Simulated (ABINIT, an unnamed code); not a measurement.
**RbCl (Fm-3m): the LO frequency by hand**

Wanted: the LO mode of RbCl (Fm-3m) from the TO mode and the field response.

Method: DFT LDA, scalar-relativistic, plane waves, PseudoDojo norm-conserving pseudopotentials, in ABINIT 10.8.3.

The database entry behind the starting cell differs from later determinations by our own check (about 0.5 % short), so it need not match the best structure at ambient conditions.

### 1. The relaxed structure

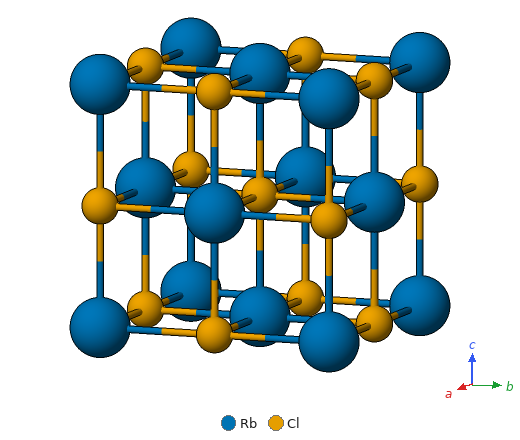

The cell as given, slightly off an axis (rubidium blue, chlorine orange). This picture shows the conventional cell, with its axes. Some periodic images of atoms are drawn too.

Coordinates:

```xyz
2
Lattice="0.0000 3.1890 3.1890 3.1890 0.0000 3.1890 3.1890 3.1890 0.0000" Properties=species:S:1:pos:R:3 pbc="T T T"
Rb    0.0000    0.0000    0.0000
Cl    3.1890    3.1890    3.1890
```

This is the cell after its relaxation at this level of theory, not the database cell from which that began.

### 2. What the response run gave

A linear-response run on the relaxed cell, with the response to an electric field; only its zone-centre results are used. Cutoff 24 Ha, k mesh 4×4×4 with shifts.

Numbers of over 12 decimals in the logs are rounded to 6 here.

Output:

```text
[banners, grids, parts of the stress and lines that vanish by symmetry left out]
- input  file    -> dfpt_gamma.abi
- output file    -> dfpt_gamma.abo
- root for input  files -> dfpt_gammai
[...]
DATASET    1 : space group Fm -3 m (#225); Bravais cF (face-center cubic)
[...]
nfft =       64000          nkpt =         128
[...]
DATASET    2 : space group Fm -3 m (#225); Bravais cF (face-center cubic)
[...]
nfft =       64000          nkpt =         128
[...]
== DATASET  1 ==================================================================
[...]
cutoff_energies: {ecut:  24.0, pawecutdg:  -1.0, }
[...]
- 17.00000   7.00000  180309                  znucl, zion, pspdat
[...]
Perturbation : derivative vs k along direction   1
[...]
-ETOT  1  -12.669013029044     -1.267E+01 1.450E-01 0.000E+00
 ETOT  2  -12.703306854702     -3.429E-02 8.120E-04 0.000E+00
 ETOT  3  -12.703604922002     -2.981E-04 1.366E-05 0.000E+00
 ETOT  4  -12.703608020132     -3.098E-06 1.064E-07 0.000E+00
 ETOT  5  -12.703608054653     -3.452E-08 2.200E-09 0.000E+00
[...]
At SCF step   12   max residual=  9.96E-21 < tolwfr=  1.00E-20 =>converged.
[...]
Perturbation : derivative vs k along direction   2
[...]
-ETOT  1  -12.669013028843     -1.267E+01 1.450E-01 0.000E+00
[...]
At SCF step   12   max residual=  9.96E-21 < tolwfr=  1.00E-20 =>converged.
[...]
Perturbation : derivative vs k along direction   3
[...]
-ETOT  1  -12.669013028643     -1.267E+01 1.450E-01 0.000E+00
[...]
At SCF step   12   max residual=  9.96E-21 < tolwfr=  1.00E-20 =>converged.
[...]
1        1       1.3135408934   -0.0000000000
     1        2       0.6567704467    0.0000000000
     1        3       0.6567704467   -0.0000000000
     2        1       0.6567704467    0.0000000000
     2        2       1.3135408934   -0.0000000000
     2        3       0.6567704467   -0.0000000000
     3        1       0.6567704467   -0.0000000000
     3        2       0.6567704467   -0.0000000000
     3        3       1.3135408934   -0.0000000000
[...]
== DATASET  2 ==================================================================
[...]
cutoff_energies: {ecut:  24.0, pawecutdg:  -1.0, }
[...]
Perturbation : displacement of atom   1   along direction   1
[...]
-ETOT  1   1.832821     -1.383E+03 5.352E+00 7.006E+01
[...]
At SCF step   10       vres2   =  1.66E-13 < tolvrs=  1.00E-10 =>converged.
[...]
Perturbation : displacement of atom   2   along direction   1
[...]
-ETOT  1   2.010788     -8.890E+02 3.369E+00 9.295E+02
[...]
At SCF step   10       vres2   =  1.97E-11 < tolvrs=  1.00E-10 =>converged.
[...]
Perturbation : homogeneous electric field along direction   1
[...]
-ETOT  1  -36.061768566821     -3.606E+01 9.767E-01 1.599E+04
[...]
ETOT 10  -43.114810867495     -7.340E-12 1.085E-13 1.034E-09
 ETOT 11  -43.114810867495     -4.974E-13 6.311E-15 2.838E-11
 At SCF step   11       vres2   =  2.84E-11 < tolvrs=  1.00E-10 =>converged.
[...]
Dielectric tensor, in cartesian coordinates,
[...]
1    4   1    4         2.5182208013        -0.0000000000
   1    4   2    4        -0.0000000000        -0.0000000000
   1    4   3    4        -0.0000000000        -0.0000000000
   2    4   1    4        -0.0000000000        -0.0000000000
   2    4   2    4         2.5182208013        -0.0000000000
   2    4   3    4        -0.0000000000        -0.0000000000
   3    4   1    4        -0.0000000000        -0.0000000000
   3    4   2    4        -0.0000000000        -0.0000000000
   3    4   3    4         2.5182208013        -0.0000000000
  Effective charges, in cartesian coordinates,
[...]
1    1   1    4         1.1584018726         0.0000000000
   2    1   1    4        -0.0000000000         0.0000000000
   3    1   1    4         0.0000000000         0.0000000000
   1    2   1    4        -1.1574495640         0.0000000000
   2    2   1    4        -0.0000000000         0.0000000000
[...]
Effective charges, in cartesian coordinates,
[...]
2    4   1    2         0.0000000000         0.0000000000
   3    4   1    2         0.0000000000         0.0000000000
   1    4   2    2        -0.0000000000         0.0000000000
   2    4   2    2        -1.1574497656         0.0000000000
   3    4   2    2        -0.0000000000         0.0000000000
   1    4   3    2         0.0000000000         0.0000000000
   2    4   3    2         0.0000000000         0.0000000000
   3    4   3    2        -1.1574497656         0.0000000000
  Phonon wavevector (reduced coordinates) :  0.00000  0.00000  0.00000
 Phonon energies in Hartree :
[...]
Phonon frequencies in cm-1    :
-  4.098245E-01  4.098246E-01  4.098249E-01  1.319182E+02  1.319182E+02
-  1.319182E+02
  Phonon at Gamma, with non-analyticity in the
[...]
Phonon energies in Hartree :
[...]
Phonon frequencies in cm-1    :
-  4.098245E-01  4.098246E-01  4.113524E-01  1.319182E+02  1.319182E+02
-  1.830751E+02
  Phonon at Gamma, with non-analyticity in the
[...]
Phonon energies in Hartree :
[...]
Phonon frequencies in cm-1    :
-  4.098245E-01  4.098249E-01  4.113521E-01  1.319182E+02  1.319182E+02
-  1.830751E+02
  Phonon at Gamma, with non-analyticity in the
[...]
Phonon energies in Hartree :
[...]
Phonon frequencies in cm-1    :
-  4.098246E-01  4.098249E-01  4.113519E-01  1.319182E+02  1.319182E+02
-  1.830751E+02
[...]
fcart2     0.0000000000E+00  0.0000000000E+00  0.0000000000E+00
           strten2     0.0000000000E+00  0.0000000000E+00  0.0000000000E+00
================================================================================
```

```tsv
quantity	value
cell volume Ω (Å³)	64.861
mass of Rb (u)	85.468
mass of Cl (u)	35.450
Born charge of Rb, raw (e)	1.158
Born charge of Cl, raw (e)	-1.157
ε∞	2.518
ω(TO) after the sum rule (cm⁻¹)	131.9
```

### 3. The calculation

The charges must sum to zero over the cell; taking off their mean, 0.001 e, leaves Z* = 1.158 e on Rb. In the polar mode Rb moves against Cl, so the reduced mass is μ = 85.47 × 35.45 / 120.92 = 25.057 u.

A longitudinal wave builds up a field that adds to the restoring force: ω(LO)² = ω(TO)² + 4π Z*² / (μ Ω ε∞), in Hartree atomic units. With μ = 45676 electron masses and Ω = 437.70 bohr³ the second term is 3.3465e-07 Ha², or 16120 cm⁻² (1 Ha = 219474.6 cm⁻¹).

So ω(LO) = √(17403 + 16120) = 183.1 cm⁻¹, and by the Lyddane-Sachs-Teller relation ε₀ = ε∞ (ω(LO)/ω(TO))² = 4.85.

### 4. Check against the program

The analysis program adds the same non-analytic term to the full matrix.

Output:

```text
[banners, grids, parts of the stress and lines that vanish by symmetry left out]
-outvars_anaddb: echo values of input variables ----------------------

 Flags :
[...]
Dielectric Tensor and Effective Charges
[...]
Effective charge tensors after
[...]
Phonon wavevector (reduced coordinates) :  0.00000  0.00000  0.00000
 Phonon energies in Hartree :
[...]
Phonon energies in meV     :
-  0.000000E+00  0.000000E+00  0.000000E+00  1.635560E+01  1.635560E+01
-  1.635560E+01
 Phonon frequencies in cm-1    :
-  0.000000E+00  0.000000E+00  0.000000E+00  1.319168E+02  1.319168E+02
-  1.319168E+02
 Phonon frequencies in Thz     :
-  0.000000E+00  0.000000E+00  0.000000E+00  3.954767E+00  3.954767E+00
-  3.954767E+00
 Phonon energies in Kelvin  :
-  0.000000E+00  0.000000E+00  0.000000E+00  1.897989E+02  1.897989E+02
-  1.897989E+02
[...]
-  1  0.00000000E+00  0.00000000E+00  2.12995298E-03
-     0.00000000E+00  0.00000000E+00  0.00000000E+00
-  2  0.00000000E+00  0.00000000E+00  2.12995239E-03
-     0.00000000E+00  0.00000000E+00  0.00000000E+00
[...]
-  1  0.00000000E+00  2.12995298E-03  0.00000000E+00
-     0.00000000E+00  0.00000000E+00  0.00000000E+00
-  2  0.00000000E+00  2.12995239E-03  0.00000000E+00
-     0.00000000E+00  0.00000000E+00  0.00000000E+00
[...]
-  1  2.12995299E-03  0.00000000E+00  0.00000000E+00
-     0.00000000E+00  0.00000000E+00  0.00000000E+00
-  2  2.12995239E-03  0.00000000E+00  0.00000000E+00
-     0.00000000E+00  0.00000000E+00  0.00000000E+00
[...]
-  1  0.00000000E+00  0.00000000E+00 -1.37180787E-03
-     0.00000000E+00  0.00000000E+00  0.00000000E+00
-  2  0.00000000E+00 -1.36252503E-07  3.30709463E-03
-     0.00000000E+00  0.00000000E+00  0.00000000E+00
[...]
-  1  0.00000000E+00  1.37180787E-03  0.00000000E+00
-     0.00000000E+00  0.00000000E+00  0.00000000E+00
-  2  0.00000000E+00 -3.30709463E-03 -1.36252592E-07
-     0.00000000E+00  0.00000000E+00  0.00000000E+00
[...]
-  1  1.37180788E-03  0.00000000E+00  0.00000000E+00
-     0.00000000E+00  0.00000000E+00  0.00000000E+00
-  2 -3.30709463E-03  0.00000000E+00  0.00000000E+00
-     0.00000000E+00  0.00000000E+00  0.00000000E+00
[...]
-     1         -0.000000     0.000000     0.000000     0.000000
-     2          0.000000     0.000000    -0.000000     0.000000
-     3          0.000000    -0.000000    -0.000000     0.000000
-     4          0.000003     0.000062    -1.513220     1.513220
-     5          0.000019     1.513220     0.000062     1.513220
-     6          1.513220    -0.000019     0.000003     1.513220
[...]
-   1     Real    0.0000E+00  0.0000E+00  0.0000E+00  0.0000E+00  0.0000E+00  0.0000E+00  0.0000E+00
[...]
-  2.270015E+01
 Phonon frequencies in cm-1    :
-  0.000000E+00  0.000000E+00  0.000000E+00  1.319168E+02  1.319168E+02
-  1.830890E+02
 Phonon frequencies in Thz     :
-  0.000000E+00  0.000000E+00  0.000000E+00  3.954767E+00  3.954767E+00
-  5.488872E+00
 Phonon energies in Kelvin  :
-  0.000000E+00  0.000000E+00  0.000000E+00  1.897989E+02  1.897989E+02
-  2.634243E+02
[...]
-  1  0.00000000E+00  0.00000000E+00  2.12995298E-03
-     0.00000000E+00  0.00000000E+00  0.00000000E+00
-  2  0.00000000E+00  0.00000000E+00  2.12995239E-03
-     0.00000000E+00  0.00000000E+00  0.00000000E+00
[...]
Phonon at Gamma, with non-analyticity in the
[...]
Phonon energies in Hartree :
[...]
Phonon energies in meV     :
-  0.000000E+00  0.000000E+00  0.000000E+00  1.635560E+01  1.635560E+01
-  2.270015E+01
 Phonon frequencies in cm-1    :
-  0.000000E+00  0.000000E+00  0.000000E+00  1.319168E+02  1.319168E+02
-  1.830890E+02
 Phonon frequencies in Thz     :
-  0.000000E+00  0.000000E+00  0.000000E+00  3.954767E+00  3.954767E+00
-  5.488872E+00
 Phonon energies in Kelvin  :
-  0.000000E+00  0.000000E+00  0.000000E+00  1.897989E+02  1.897989E+02
-  2.634243E+02
[...]
Phonon at Gamma, with non-analyticity in the
[...]
Phonon energies in Hartree :
[...]
Phonon energies in meV     :
-  0.000000E+00  0.000000E+00  0.000000E+00  1.635560E+01  1.635560E+01
-  2.270015E+01
 Phonon frequencies in cm-1    :
-  0.000000E+00  0.000000E+00  0.000000E+00  1.319168E+02  1.319168E+02
-  1.830890E+02
 Phonon frequencies in Thz     :
-  0.000000E+00  0.000000E+00  0.000000E+00  3.954767E+00  3.954767E+00
-  5.488872E+00
 Phonon energies in Kelvin  :
-  0.000000E+00  0.000000E+00  0.000000E+00  1.897989E+02  1.897989E+02
-  2.634243E+02
[...]
-  1  3.61166099E-07 -2.12995268E-03 -1.02098239E-06
-     0.00000000E+00  0.00000000E+00  0.00000000E+00
-  2  3.61071132E-07 -2.12995219E-03 -1.02107697E-06
-     0.00000000E+00  0.00000000E+00  0.00000000E+00
[...]
-  1  2.12995291E-03  3.60981820E-07  2.68435133E-07
-     0.00000000E+00  0.00000000E+00  0.00000000E+00
-  2  2.12995241E-03  3.61076585E-07  2.68529924E-07
-     0.00000000E+00  0.00000000E+00  0.00000000E+00
[...]
-  1  1.52610363E-04  8.84663591E-04 -1.03727395E-03
-     0.00000000E+00  0.00000000E+00  0.00000000E+00
-  2 -3.67906410E-04 -2.13270842E-03  2.50061483E-03
-     0.00000000E+00  0.00000000E+00  0.00000000E+00
[...]
-  1  1.10963116E-03 -6.86980031E-04 -4.22651128E-04
-     0.00000000E+00  0.00000000E+00  0.00000000E+00
-  2 -2.67505043E-03  1.65614151E-03  1.01890892E-03
-     0.00000000E+00  0.00000000E+00  0.00000000E+00
[...]
Direction                     Dielectric constant
[...]
0.00000   0.00000   1.00000      4.85085281
   1.00000   1.00000   1.00000      4.85085281
-
```

```tsv
quantity	by hand	program
ω(LO) (cm⁻¹)	183.1	183.1
ε₀	4.85	4.85
```

### 5. Summary of results

```
TO mode                    : 131.9 cm⁻¹
LO mode                    : 183.1 cm⁻¹
static dielectric constant : 4.851
```

In words: The LO mode of RbCl (Fm-3m) lies at 183 cm⁻¹, 51 cm⁻¹ above the TO mode; the formula meets the program within 0.1 cm⁻¹, as it must for a cubic crystal with one polar mode. ω(LO)² − ω(TO)² goes with Z*²/ε∞: an error of 5 % in ε∞ would move the LO mode by 2.1 cm⁻¹, and semilocal functionals tend to overestimate ε∞. These are harmonic values at zero temperature, at the volume of this functional, for the structure held cubic; stability elsewhere in the zone is no part of this calculation.

Wall times in the study that this comes from, which may hold more runs than are used here (ABINIT, LDA, RbCl, 2 atoms, k-mesh 4×4×4, cutoff 24 Ha), on shared hosts:

| run | hardware | wall time |
| --- | --- | --- |
| single point | 2 MPI ranks of Intel Xeon at 2.70GHz | 12 s |
| zone-centre linear response | 2 MPI ranks of Intel Xeon at 2.70GHz | 4.5 min |
| zone-centre analysis | 1 thread of Intel Xeon at 2.70GHz | 0.85 s |

Each time is that of one step. Some steps read the files of earlier runs, which need not all be listed here.

[Host names and launcher messages were left out of these logs when they were recorded.]

[Logs are printed without paths, hosts, clocks, repeated set-up lines and the standing remarks that a program may print on its own settings, such as how far it seeks lower states.]

[Hosts, paths, dates, database ids (printed as entryN), source tags and the programs' standing remarks are cut or masked in the printed files.]
